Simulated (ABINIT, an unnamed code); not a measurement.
# LuAs: vibrational entropy S against temperature, fitted and tested on a withheld row

System: LuAs, 1 Lu and 1 As in the cell, space group Fm-3m. Cell as run: a = 3.965, b = 3.965, c = 3.965 Å, angles 60.0, 60.0, 60.0°, 2 atoms.

Method: DFT PBEsol, scalar-relativistic, plane waves, PseudoDojo norm-conserving pseudopotentials (ABINIT 10.8.3). Settings shared by all rows: cutoff 46 Ha, 8×8×8 k-mesh, nonlocal form Legendre, Gaussian occupations, smearing width 0.01 Ha, 2×2×2 q-mesh, DOS mesh 14×14×14. The base run prints -0.51 GPa, mostly the error of a finite basis; the relaxation, with a smoothed and higher cutoff, had brought the cell to rest. These are harmonic frequencies at zero temperature: anharmonic shifts and linewidths and thermal expansion are left out. Spin-orbit coupling is left out, which can matter for the heavy elements here. Electron-phonon sums were run after this but are left out, since no second program bore their λ out within 30 %; a λ that a log prints is not taken as a result. The cutoff lies under the value recommended for these files.

Harmonic thermodynamic functions per atom, summed over the density of states scaled to three modes an atom; melting is ignored.

Results; the value marked ? is withheld:

```tsv
temperature (K)	vibrational entropy S (J/mol-atom/K)
0	0.00
50	4.21
100	13.72
200	28.16
300	37.68
400	44.64
500	50.11
600	?
700	58.42
800	61.72
900	64.65
1000	67.27
```

Fit the rows given and predict the vibrational entropy S at temperature = 600 K.

**Law.** At high temperature the harmonic entropy is S = 3R [ln(T/θ₀) + 1] + b/T², with kθ₀ the geometric mean of ħω, so S − 3R ln T is a straight line in 1/T² (3R = 24.943 J/(mol K), T in K). Only rows from 300 K up are used. In symbols, S − 3R ln T = c0 + c1 (10⁴/T²), with vibrational entropy S in J/mol-atom/K.

**Fit.** Least squares on 7 rows: the means are 0.0388556 for 10⁴/T² and -104.909 for S − 3R ln T; the sums about the means are Sxx = 0.00819644 and Sxy = 0.0359109. So c1 = Sxy/Sxx = 4.3813 and c0 = -104.909 − c1 × 0.0388556 = -105.079.

```tsv
temperature (K)	10⁴/T²	S − 3R ln T	computed	fit	computed − fit
300	0.11111	-104.5917	37.68	37.680	0.000
400	0.0625	-104.8075	44.64	44.642	-0.002
500	0.04	-104.9035	50.11	50.110	0.000
700	0.020408	-104.9862	58.42	58.417	0.003
800	0.015625	-105.0169	61.72	61.726	-0.006
900	0.012346	-105.0249	64.65	64.650	0.000
1000	0.01	-105.0329	67.27	67.268	0.002
```

The intercept is 3R (1 − ln θ₀), so θ₀ = exp(1 − c0/3R) = 184 K, or 128 cm⁻¹.

**Prediction.** At temperature = 600 K, 10⁴/T² = 0.027778, the fit gives S − 3R ln T = -104.9573, so the law predicts 54.604 J/mol-atom/K. The computed value is 54.60 J/mol-atom/K, within one unit of its last digit of the prediction. The row lies between fitted rows, so this is an interpolation.

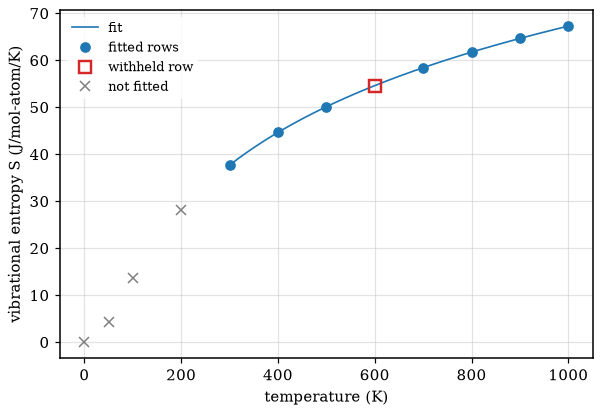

The rows, the fitted law and the withheld row.

Measured cost of this study's runs, whether or not they are used above (ABINIT, PBEsol, LuAs, 2 atoms, k-mesh 8×8×8, cutoff 46 Ha), on shared hosts:

| run | q-mesh | hardware | wall time |
| --- | --- | --- | --- |
| single point | – | 16 MPI ranks of Arm Neoverse V2 | 22 s |
| phonons by linear response | 2×2×2 | 16 MPI ranks of Arm Neoverse V2 | 15 min |
| phonon density of states | 2×2×2 | 1 thread of Arm Neoverse V2 | 0.64 s |

Each time is that of one step. Some steps read the files of earlier runs, which need not all be listed here.

[Host names and launcher messages were left out of these logs when they were recorded.]

[Logs are printed without paths, hosts, clocks, repeated set-up lines and the standing remarks that a program may print on its own settings, such as how far it seeks lower states.]

[Hosts, paths, dates, database ids (printed as entryN), source tags and the programs' standing remarks are cut or masked in the printed files.]
